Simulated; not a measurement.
# CeAlAu: unfolded bands

Aim: the bands of CeAlAu unfolded onto the small cell's zone, to see what the superstructure does to them. Spin–orbit coupling is left out of the bands unless a step names it.

Main program and level: unnamed code; DFT, LDA+U, plane-wave PAW, default files, scalar-relativistic.

In doubt: a part-filled 4f shell, where there is one, can sit in one of many states, so energies may not be the lowest and differences between runs may mislead; derivatives with an open 4f shell can jump between states, which bears on forces and vibrations.

## 1. The starting structure

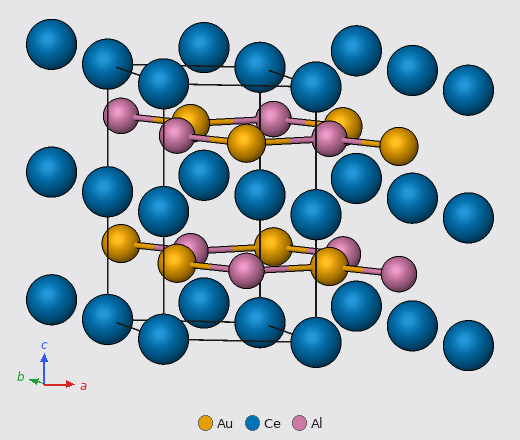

The cell as given, slightly off an axis (gold orange, cerium blue, aluminium pink). 2×2×1 cells are drawn. Some periodic images of atoms are drawn too.

## 2. Unfolding onto the small cell

The supercell folds the bands of 2 small cells together. Projecting each state on the small cell's wave vectors undoes that and gives the initial-state part of what angle-resolved photoemission maps, without matrix elements.

input.yaml reads:

```yaml
crystal:
  lattice:
    - [4.5228848667, 0.0, 0.0]
    - [-2.2614424333, 3.9169331929, 0.0]
    - [0.0, 0.0, 7.5635881311]
  atoms:
    - { symbol: Au, position: [0.6666666667, 0.3333333333, 0.75] }
    - { symbol: Au, position: [0.3333333333, 0.6666666667, 0.25] }
    - { symbol: Ce, position: [0.0, 0.0, 0.0], spin: 1.0 }
    - { symbol: Ce, position: [0.0, 0.0, 0.5], spin: 1.0 }
    - { symbol: Al, position: [0.6666666667, 0.3333333333, 0.25] }
    - { symbol: Al, position: [0.3333333333, 0.6666666667, 0.75] }
magnetization:
  spin_polarized: true
kpoints:
  mp_grid: { grid: [12, 12, 6] }
  band_path:
    path:
      - [[0.0, 0.0, 0.0], [0.5, 0.0, 0.0], [0.333333, 0.333333, 0.0], [0.0, 0.0, 0.0], [0.0, 0.0, 0.5], [0.5, 0.0, 0.5], [0.333333, 0.333333, 0.5], [0.0, 0.0, 0.5]]
      - [[0.5, 0.0, 0.5], [0.5, 0.0, 0.0]]
      - [[0.333333, 0.333333, 0.5], [0.333333, 0.333333, 0.0]]
    npoints: 5
scf:
  occupations: { method: fermi_dirac, width: 0.05 }
  n_extra_bands: 10
hamiltonian:
  xc: lda
  pseudopotentials: { kind: paw }
  hubbard: [{ species: Ce, l: f, u_eff: 5 }]
output:
  forces: true
  stress: true
  dos:
    projected: true
    de: 0.05
    e_range: [-30, 12]
    nscf_kmesh: { grid: [12, 12, 6] }
  fatbands: true
  eigenstates:
    kpoints:
      - [0.0, 0.0, 0.0]
      - [0.05, 0.0, 0.0]
      - [0.1, 0.0, 0.0]
      - [0.15, 0.0, 0.0]
      - [0.2, 0.0, 0.0]
      - [0.25, 0.0, 0.0]
      # [... 29 more points ...]
      - [0.0, 0.0, -0.2]
      - [0.0, 0.0, -0.1]
    e_range: [-9.0, 4.0]
    unfold: { supercell_matrix: [[1, 0, 0], [0, 1, 0], [0, 0, 2]] }
```

The run is started by

```
> dft run input.yaml --threads 4 --pin off --max-ram 10240MiB --backend cpu --events-out ev --progress --plain --runs-dir out
```

Numbers of over 12 decimals in the logs are rounded to 6 here.

Output:

```text
Au: projections on atomic orbitals take those of the free atom [Kr 4d10 4f14] 5s2 5p6 5d10 6s1, of charge +0.00 (hamiltonian.pseudopotentials.projection_atoms); the dataset's partial waves leave at most 9.9e-5 of an orbital's norm unspanned inside its sphere
Ce: projections on atomic orbitals take those of the free atom [Kr 4d10] 4f1 5s2 5p6 5d1 6s2, of charge +0.00 (hamiltonian.pseudopotentials.projection_atoms); the dataset's partial waves leave at most 1.4e-5 of an orbital's norm unspanned inside its sphere
Al: projections on atomic orbitals take those of the free atom [Ne] 3s2 3p1, of charge +0.00 (hamiltonian.pseudopotentials.projection_atoms); the dataset's partial waves leave at most 3.3e-8 of an orbital's norm unspanned inside its sphere
scf.n_extra_bands = 10 over 34 filled bands (N_el = 68.0): the run solves 44 bands
Engine: dft, x86_64-unknown-linux-gnu
Pseudopotentials: kind: paw
Pseudopotential: Au, paw, valence charge 19, recommended cutoff 420 eV (normal), Au.paw
Pseudopotential: Ce, paw, valence charge 12, recommended cutoff 420 eV (normal), Ce.paw
Pseudopotential: Al, paw, valence charge 3, recommended cutoff 420 eV (normal), Al.paw
Functional definition: SPW92
  exchange = slater_x
  correlation = pw_c
Crystal: 6 atoms, lattice volume = 133.995 Å³
Basis set: ecut = 420 eV, 2635 PW (Γ)
Bands: 58, of which v1, the nominal top of the filled ones, is band 34 counted from 1 (33 counted from 0)
Symmetry: 24 space group operations
Space group: P63/mmc (ITA 194), of the structure as read, at distance tolerance 5.1e-5 Å
Magnetic group: BNS 194.263 (UNI 1493), of the structure as read, at distance tolerance 5.1e-5 Å
k-points: 76 of 864
Non-local potential: Au, projectors of the file, l = 0: 3, l = 1: 2, l = 2: 2, l = 3: 1
Non-local potential: Ce, projectors of the file, l = 0: 3, l = 1: 2, l = 2: 2, l = 3: 3
Non-local potential: Al, projectors of the file, l = 0: 2, l = 1: 2, l = 2: 1
PAW form: soft (Blöchl's): semilocal exchange-correlation on the pseudo side does not see the compensation charge
PAW frozen core: Au, regenerated for the run's functional, and the local potential with it (the file was generated under x = pbe(κ = 0.804, μ = 0.219515), c = pbe(β = 0.066725))
PAW frozen core: Ce, regenerated for the run's functional, and the local potential with it (the file was generated under x = pbe(κ = 0.804, μ = 0.219515), c = pbe(β = 0.066725))
PAW frozen core: Al, regenerated for the run's functional, and the local potential with it (the file was generated under x = pbe(κ = 0.804, μ = 0.219515), c = pbe(β = 0.066725))
PAW one-centre angular grid: Au, 590 points (default); XC on 64 Gauss nodes
PAW one-centre angular grid: Ce, 590 points (default); XC on 64 Gauss nodes
PAW one-centre angular grid: Al, 110 points (default); XC on 64 Gauss nodes
Initial density: superposition of atomic densities (chi_scale 0.1, normalization cell, long waves kept (reshape's long-wave potential 0.00 eV rms))
Initial wavefunctions: pseudopotential atomic-orbital guess
Functional: x = slater, c = lda
SCF iter   1: F=—  HF=-39570.058920 eV  |F-HF|=—  |Δ(HF+E_count)|=         —  Δρ=1.31e-1 (↑1.11e-1 ↓1.31e-1)  dr2=1.19e2  dr2_m=1.12e0  M=2.035 μB ∫|m|=2.094 μB  β_m=0.30  ethr=3.10e-3  ⟨swp⟩=4.7  Hψ=34442  notcnv=0  defer=269
preconditioner: auto → Kerker (q_TF=auto, 2.437 Å⁻¹)  [metal: Δε(μ)=0.002 eV  Ē_g=9.048 eV  σ=0.050 eV  W_gap=0.01  n_scr=34 (ndim 8)  ℏωp=22.2 eV  f_vac=0.001  D(μ)=7.19/eV (n_scr^D=66)]
spin=Collinear: Kerker preconditioning applied to the charge; magnetization (m = ρ↑ − ρ↓) channel mixes plain (no charge-response kernel on spin).
SCF iter   2: F=—  HF=-39554.158891 eV  |F-HF|=—  |Δ(HF+E_count)|=    1.59e1  Δρ=5.73e-2 (↑3.02e-2 ↓5.73e-2)  dr2=6.76e0  dr2_m=5.70e-1  M=2.110 μB ∫|m|=2.124 μB  β_m=0.34  ethr=3.10e-3  ⟨swp⟩=3.0  Hψ=19585  notcnv=1
SCF iter   3: F=—  HF=-39552.826675 eV  |F-HF|=—  |Δ(HF+E_count)|=    1.33e0  Δρ=3.25e-2 (↑1.52e-2 ↓3.25e-2)  dr2=1.15e0  dr2_m=2.12e-1  M=2.132 μB ∫|m|=2.144 μB  β_m=0.62  ethr=3.10e-3  ⟨swp⟩=2.7  Hψ=16872  notcnv=0
SCF iter   4: F=—  HF=-39552.627765 eV  |F-HF|=—  |Δ(HF+E_count)|=   1.99e-1  Δρ=4.80e-3 (↑4.79e-3 ↓4.80e-3)  dr2=1.63e-1  dr2_m=2.41e-4  M=2.143 μB ∫|m|=2.152 μB  β_m=0.72  ethr=1.69e-3  ⟨swp⟩=3.4  Hψ=19937  notcnv=0  defer=2
SCF iter   5: F=—  HF=-39552.611947 eV  |F-HF|=—  |Δ(HF+E_count)|=   1.58e-2  Δρ=1.66e-3 (↑1.62e-3 ↓1.66e-3)  dr2=2.25e-2  dr2_m=4.68e-5  M=2.163 μB ∫|m|=2.170 μB  β_m=0.86  ethr=2.40e-4  ⟨swp⟩=2.1  Hψ=15120  notcnv=0  defer=1
SCF iter   6: F=—  HF=-39552.614662 eV  |F-HF|=—  |Δ(HF+E_count)|=   2.72e-3  Δρ=2.52e-4 (↑2.16e-4 ↓2.52e-4)  dr2=5.09e-4  dr2_m=1.08e-5  M=2.185 μB ∫|m|=2.189 μB  β_m=0.93  ethr=3.31e-5  ⟨swp⟩=2.0  Hψ=14023  notcnv=0
SCF iter   7: F=—  HF=-39552.616518 eV  |F-HF|=—  |Δ(HF+E_count)|=   1.86e-3  Δρ=9.34e-5 (↑9.34e-5 ↓6.04e-5)  dr2=1.40e-5  dr2_m=4.26e-6  M=2.204 μB ∫|m|=2.207 μB  β_m=0.96  ethr=7.48e-7  ⟨swp⟩=2.2  Hψ=13404  notcnv=0
Bands: 44, of which v1, the nominal top of the filled ones, is band 34 counted from 1 (33 counted from 0)
Initial density: handed on by an earlier stage of this run
SCF iter   1: F=—  HF=-39548.453861 eV  |F-HF|=—  |Δ(HF+E_count)|=         —  Δρ=2.83e-2 (↑2.83e-2 ↓2.44e-2)  dr2=4.73e-1  dr2_m=7.35e-1  M=-3.660 μB ∫|m|=6.564 μB  ethr=1.47e-6  ⟨swp⟩=9.0  Hψ=43824  notcnv=0  defer=120
iteration 1: the SCF starts in the orbital order of the open f shells that the search before it chose, by its bands or by converging an SCF in each of two, with that order's moments; no other order was found more than 0.2 meV higher (one found slightly lower counts as degenerate)
preconditioner: auto → Kerker (q_TF=auto, 2.437 Å⁻¹)  [metal: Δε(μ)=0.004 eV  Ē_g=9.273 eV  σ=0.050 eV  W_gap=0.02  n_scr=34 (ndim 8)  ℏωp=22.2 eV  f_vac=0.003  D(μ)=1.27/eV (n_scr^D=2)]
spin=Collinear: Kerker preconditioning applied to the charge; magnetization (m = ρ↑ − ρ↓) channel mixes plain (no charge-response kernel on spin).
SCF iter   2: F=—  HF=-39552.743444 eV  |F-HF|=—  |Δ(HF+E_count)|=    4.29e0  Δρ=2.25e-2 (↑2.25e-2 ↓2.10e-2)  dr2=2.31e0  dr2_m=4.02e-1  M=0.614 μB ∫|m|=2.924 μB  β_m=0.30  ethr=1.47e-6  ⟨swp⟩=14.6  Hψ=45725  notcnv=0  defer=17
SCF iter   3: F=—  HF=-39552.677938 eV  |F-HF|=—  |Δ(HF+E_count)|=   6.55e-2  Δρ=1.62e-2 (↑1.58e-2 ↓1.62e-2)  dr2=1.20e0  dr2_m=2.24e-1  M=0.897 μB ∫|m|=2.745 μB  β_m=0.65  ethr=1.47e-6  ⟨swp⟩=6.2  Hψ=24077  notcnv=0  defer=402
SCF iter   4: F=—  HF=-39552.706258 eV  |F-HF|=—  |Δ(HF+E_count)|=   2.83e-2  Δρ=3.52e-3 (↑3.16e-3 ↓3.52e-3)  dr2=5.22e-2  dr2_m=8.98e-3  M=1.791 μB ∫|m|=2.181 μB  β_m=0.72  ethr=1.47e-6  ⟨swp⟩=7.9  Hψ=25263  notcnv=0  defer=491
SCF iter   5: F=—  HF=-39552.719480 eV  |F-HF|=—  |Δ(HF+E_count)|=   1.32e-2  Δρ=1.06e-3 (↑1.06e-3 ↓9.41e-4)  dr2=1.12e-3  dr2_m=9.26e-4  M=2.140 μB ∫|m|=2.180 μB  β_m=0.86  ethr=1.47e-6  ⟨swp⟩=5.6  Hψ=19145  notcnv=0  defer=483
SCF iter   6: F=—  HF=-39552.722812 eV  |F-HF|=—  |Δ(HF+E_count)|=   3.33e-3  Δρ=3.23e-4 (↑2.90e-4 ↓3.23e-4)  dr2=1.46e-4  dr2_m=7.99e-5  M=2.246 μB ∫|m|=2.281 μB  β_m=0.93  ethr=1.47e-6  ⟨swp⟩=2.8  Hψ=12165  notcnv=0  defer=471
SCF iter   7: F=—  HF=-39552.723170 eV  |F-HF|=—  |Δ(HF+E_count)|=   3.58e-4  Δρ=1.17e-4 (↑1.17e-4 ↓8.48e-5)  dr2=2.44e-5  dr2_m=7.80e-6  M=2.278 μB ∫|m|=2.312 μB  β_m=0.96  ethr=2.14e-7  ⟨swp⟩=2.4  Hψ=11769  notcnv=0  defer=466
SCF iter   8: F=—  HF=-39552.723247 eV  |F-HF|=—  |Δ(HF+E_count)|=   7.74e-5  Δρ=6.23e-5 (↑6.23e-5 ↓1.44e-5)  dr2=2.65e-6  dr2_m=1.44e-6  M=2.289 μB ∫|m|=2.322 μB  β_m=0.98  ethr=3.59e-8  ⟨swp⟩=2.7  Hψ=12206  notcnv=0  defer=466
SCF iter   9: F=—  HF=-39552.723300 eV  |F-HF|=—  |Δ(HF+E_count)|=   5.26e-5  Δρ=4.20e-5 (↑4.20e-5 ↓3.75e-5)  dr2=1.71e-6  dr2_m=1.48e-6  M=2.294 μB ∫|m|=2.328 μB  β_m=0.99  ethr=3.90e-9  ⟨swp⟩=3.8  Hψ=15436  notcnv=0  defer=465
SCF iter  10: F=—  HF=-39552.723313 eV  |F-HF|=—  |Δ(HF+E_count)|=   1.28e-5  Δρ=1.35e-5 (↑1.35e-5 ↓1.29e-5)  dr2=5.96e-7  dr2_m=9.53e-8  M=2.290 μB ∫|m|=2.324 μB  β_m=1.00  ethr=2.52e-9  ⟨swp⟩=3.0  Hψ=12014  notcnv=0  defer=465
iter 11 did not close the SCF: its close was put off for a magnetic moment that had not settled (scf_convergence_deferred on its scf_iter line)
SCF iter  11: F=-39552.723314 eV  HF=-39552.723314 eV  |F-HF|=4.24e-8  |Δ(HF+E_count)|=   9.53e-7  Δρ=4.56e-6 (↑4.08e-6 ↓4.56e-6)  dr2=8.28e-8  dr2_m=7.40e-9  M=2.289 μB ∫|m|=2.323 μB  β_m=1.00  ethr=1.47e-10  ⟨swp⟩=17.8  Hψ=50220  notcnv=0
SCF iter  12: F=-39552.723314 eV  HF=-39552.723314 eV  |F-HF|=1.11e-9  |Δ(HF+E_count)|=   2.12e-8  Δρ=7.22e-7 (↑7.22e-7 ↓6.75e-7)  dr2=2.89e-9  dr2_m=1.55e-10  M=2.289 μB ∫|m|=2.322 μB  ethr=1.22e-10  ⟨swp⟩=4.9  Hψ=27679  notcnv=0
SCF 1 converged in 12 iterations: F = -39552.723314 eV  dr2 = 2.89e-9
  greatest PAW one-centre occupation: 1.003 electrons in one spin orbital (limit 2), on the Au atom at site 1 (counted from 0), in its partial waves of l = 0
NSCF: frozen V_eff on 48 k-points
NSCF: frozen V_eff on 76 k-points
[...]
SCF converged after 19 iterations (7 of them in the search for the orbital order of the open f shells)
Magnetization: 2.2888 μB (35.1444 up, 32.8556 down)
Absolute magnetization: 2.2951 μB (∫|ρ↑−ρ↓|, with the PAW one-centre terms)
Spin contamination: 0.0414 ħ² per cell (⟨S²⟩ above its minimum at these occupations)
Per-site moments (μB) at R_I (Å): [(0.00507413, 1.077157), (0.00507413, 1.077157), (1.011767, 1.329909), (1.011767, 1.329909), (0.012880, 1.077157), (0.012880, 1.077157)]
Free energy (F): -39552.723314 eV
Harris-Foulkes:  -39552.723314 eV  (|F-HF|=1.11e-9)
Internal energy: -39552.679320 eV  (E = F + TS)
E sigma→0 (E₀):  -39552.701317 eV
Entropy (-TS):   -0.043994 eV (-7.332 meV/atom)
Fermi energy:    13.228537 eV
--- Per-component energies (eV) ---
  E_band       = -711.531470
  E_kinetic    = 1994.370073
  E_local      = -6229.395491  (includes V_loc(G=0)·N_el)
  E_nonlocal   = 108.022908
  E_hartree    = 2599.835190
  E_xc         = -976.127221
  E_vxc        = -1104.255121  (∫ρ·V_xc dr)
  E_hubbard    = 0.480858  (on-site DFT+U / exact-exchange correction)
  E_vhub       = -4.387891  (the Hubbard potential's part of the band-sum identity)
  E_paw        = -30336.418470  (= ΣΔE_a)
  E_vpaw       = -675.560073  (= ΣTr[D̂ρ^β])
  E_aug_tail   = 0.002553  (compensation charges beyond the density's cutoff)
  E_ewald      = -6715.477289
  E_core_change = 2.027569  (= ΣΔE_core)
  E_smearing   = -0.043994  (= −TS)
  E_closure    = -0.000000  (closes the sum)
  Σ components = -39552.723314   (vs F -39552.723314, Δ=0.00e0)
--- Forces (eV/Å), atoms counted from 1 ---
  atom   1  Au     0.00000000    -0.00000000    -0.00000000
  atom   2  Au    -0.00000000     0.00000000     0.00000000
  atom   3  Ce     0.00000000    -0.00000000    -0.00000000
  atom   4  Ce     0.00000000    -0.00000000     0.00000000
  atom   5  Al     0.00000000    -0.00000000    -0.00000000
  atom   6  Al     0.00000000     0.00000000     0.00000000
  max |Σ_I F_I| component: 1.85e-17 eV/Å
--- Stress (GPa, compression-positive) ---
        0.133709       0.000000       0.000000
        0.000000       0.133709      -0.000000
        0.000000      -0.000000      -0.052806
  P = ⅓ Tr σ = 0.0715 GPa (0.715 kbar)
--- Band table (eV; the first three rows and the last of 152) ---
  k-point 0 ↑: bands = [... 30 lower, 10.9187, 12.4484, 12.4484, 13.3983, 14.4351, 14.4351, 14.9555, 14.9555, ... 6 higher]
  k-point 1 ↑: bands = [... 30 lower, 10.9010, 12.5696, 12.5696, 13.4260, 14.4706, 14.4706, 14.4902, 14.4902, ... 6 higher]
  k-point 2 ↑: bands = [... 30 lower, 11.5304, 12.9038, 12.9038, 13.2597, 13.9256, 13.9256, 14.6581, 14.6581, ... 6 higher]
  k-point 75 ↓: bands = [... 30 lower, 11.7735, 11.7735, 13.5612, 13.5612, 13.5725, 13.5725, 15.7500, 15.7500, ... 6 higher]
Occupation matrices written to <dir>
```

The job ended after 69 s (4 threads of Intel Xeon Platinum 8559C (Emerald Rapids), shared host; peak memory 1.4 GiB; 4.2 min of CPU time).

Numbers from this step:

- free energy: -39552.7233 eV
- energy at zero smearing: -39552.7013 eV
- smearing term TS: 0.04399 eV
- Fermi energy: 13.23 eV
- magnetization: 2.289 μB
- absolute magnetization: 2.295 μB
- site moments: 0.005074, 0.005074, 1.012, 1.012, 0.01288, 0.01288 μB
- symmetry operations: 24
- pressure: 0.07154 GPa
- zero of energy: Fermi level
- share of occupied states in no projected shell: 0.0068 of the occupied states in the window
- DOS at the Fermi level: 5.606 states/eV/cell

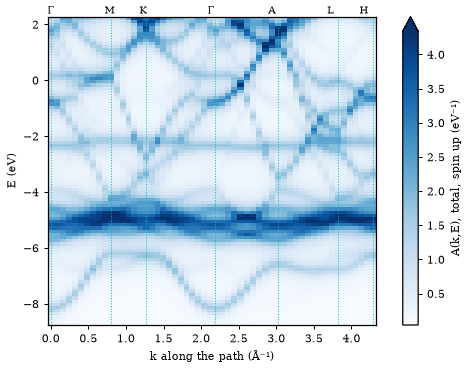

A(k,E), total, spin up over k along the path and E. Zero: Fermi level.

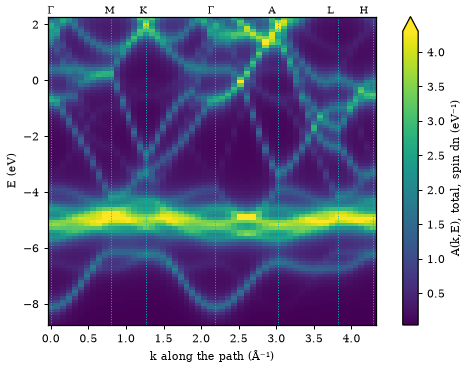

A(k,E), total, spin dn over k along the path and E. Zero: Fermi level.

The electronic bands at the labelled points (eV, zero at the Fermi level; # counts the bands kept):

| point | up #18 | up #19 | up #20 | up #21 | down #15 | down #16 | down #17 | down #18 |
| --- | --- | --- | --- | --- | --- | --- | --- | --- |
| Γ | 0.17 | 1.21 | 1.21 | 1.73 | -0.69 | 0.37 | 1.33 | 1.33 |
| M | -1.09 | -0.05 | 0.03 | 0.20 | -1.68 | -0.98 | 0.04 | 0.20 |
| K | -0.66 | -0.66 | -0.13 | 1.50 | -2.64 | -0.54 | -0.54 | -0.06 |
| Γ | 0.17 | 1.21 | 1.21 | 1.73 | -0.69 | 0.37 | 1.33 | 1.33 |
| A | 0.15 | 0.15 | 0.15 | 1.71 | 0.26 | 0.26 | 0.26 | 0.26 |
| L | -0.97 | 0.25 | 0.25 | 0.45 | -0.88 | -0.88 | 0.38 | 0.38 |
| H | -1.55 | 0.19 | 0.19 | 0.26 | -1.46 | -1.46 | 0.33 | 0.33 |
| A | 0.15 | 0.15 | 0.15 | 1.71 | 0.26 | 0.26 | 0.26 | 0.26 |
| jump to L | -0.97 | 0.25 | 0.25 | 0.45 | -0.88 | -0.88 | 0.38 | 0.38 |
| M | -1.09 | -0.05 | 0.03 | 0.20 | -1.68 | -0.98 | 0.04 | 0.20 |
| jump to H | -1.55 | 0.19 | 0.19 | 0.26 | -1.46 | -1.46 | 0.33 | 0.33 |
| K | -0.66 | -0.66 | -0.13 | 1.50 | -2.64 | -0.54 | -0.54 | -0.06 |

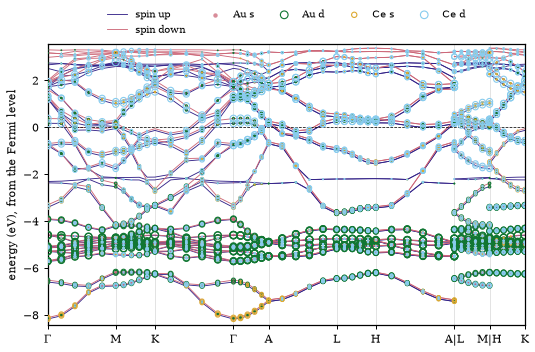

Electronic bands along the path; the two colours are the two spins; dots are coloured as in the legend, and their area grows with the weight.

Peaks of A(k,E) at the labelled points: for each region the eleven nearest the zero at most, each over 6 % of that point's highest, and the highest may be left out; weight and spread sum the levels within three half widths or 0.3 eV, so near peaks share levels. Peaks of the spectral function, the first 40 of 52 rows:

| point | weight on | E (eV) | A (1/eV) | weight near the peak | rms spread of levels (eV) |
| --- | --- | --- | --- | --- | --- |
| Γ | total | -6.52 | 0.871 | 0.282 | 0.04 |
| Γ | total | -5.68 | 4.199 | 6.047 | 0.243 |
| Γ | total | -5.16 | 7.397 | 8.975 | 0.381 |
| Γ | total | -4.62 | 4.718 | 5.147 | 0.255 |
| Γ | total | -3.94 | 1.91 | 0.848 | 0.088 |
| Γ | total | -2.34 | 1.795 | 1.002 | 0.028 |
| Γ | total | -0.74 | 5.533 | 3.48 | 0.043 |
| Γ | total | 0.26 | 2.629 | 1.724 | 0.101 |
| Γ | total | 1.8 | 4.744 | 4.715 | 0.251 |
| M | total | -6.72 | 1.424 | 2.004 | 0.255 |
| M | total | -6.18 | 2.882 | 2.004 | 0.255 |
| M | total | -4.86 | 9.678 | 9.702 | 0.243 |
| M | total | -4.2 | 4.849 | 5.489 | 0.266 |
| M | total | -2.16 | 1.809 | 1.281 | 0.188 |
| M | total | -1.02 | 0.639 | 0.197 | 0.055 |
| M | total | 0.2 | 5.215 | 3.678 | 0.099 |
| M | total | 1.04 | 3.18 | 1.811 | 0.055 |
| K | total | -6.24 | 3.79 | 2.133 | 0.018 |
| K | total | -5.22 | 7.113 | 6.659 | 0.171 |
| K | total | -4.94 | 7.626 | 7.828 | 0.236 |
| K | total | -4.34 | 5.003 | 5.654 | 0.266 |
| K | total | -3.32 | 3.87 | 2.977 | 0.276 |
| K | total | -2.7 | 3.511 | 2.846 | 0.249 |
| K | total | -2.22 | 2.089 | 2.846 | 0.249 |
| K | total | -0.6 | 0.571 | 0.348 | 0.244 |
| K | total | 1.94 | 7.751 | 8.588 | 0.268 |
| A | total | -6.54 | 3.049 | 1.718 | 0.04 |
| A | total | -5.68 | 4.902 | 6.953 | 0.247 |
| A | total | -5.18 | 7.903 | 9.025 | 0.369 |
| A | total | -4.62 | 4.075 | 4.853 | 0.252 |
| A | total | -3.92 | 2.76 | 2.152 | 0.25 |
| A | total | -3.36 | 3.406 | 3.126 | 0.272 |
| A | total | -2.34 | 1.843 | 0.998 | 0.028 |
| A | total | -0.74 | 1.016 | 0.52 | 0.043 |
| A | total | 1.32 | 5.977 | 6.705 | 0.237 |
| A | total | 1.82 | 9.555 | 8.759 | 0.218 |
| L | total | -6.74 | 2.558 | 1.996 | 0.255 |
| L | total | -6.18 | 1.573 | 1.996 | 0.255 |
| L | total | -4.9 | 8.631 | 8.298 | 0.201 |
| L | total | -4.2 | 3.818 | 4.511 | 0.263 |

(Part 1 of 2 ends here.)

[Logs are printed without paths, hosts, clocks, repeated set-up lines and the standing remarks that a program may print on its own settings, such as how far it seeks lower states.]

[Hosts, paths, dates, database ids (printed as entryN), source tags and the programs' standing remarks are cut or masked in the printed files.]

[Maps of the electrostatic potential energy from the program leave out the sawtooth potential of an applied field or a dipole correction, so their vacuum need not be flat; work functions include it.]
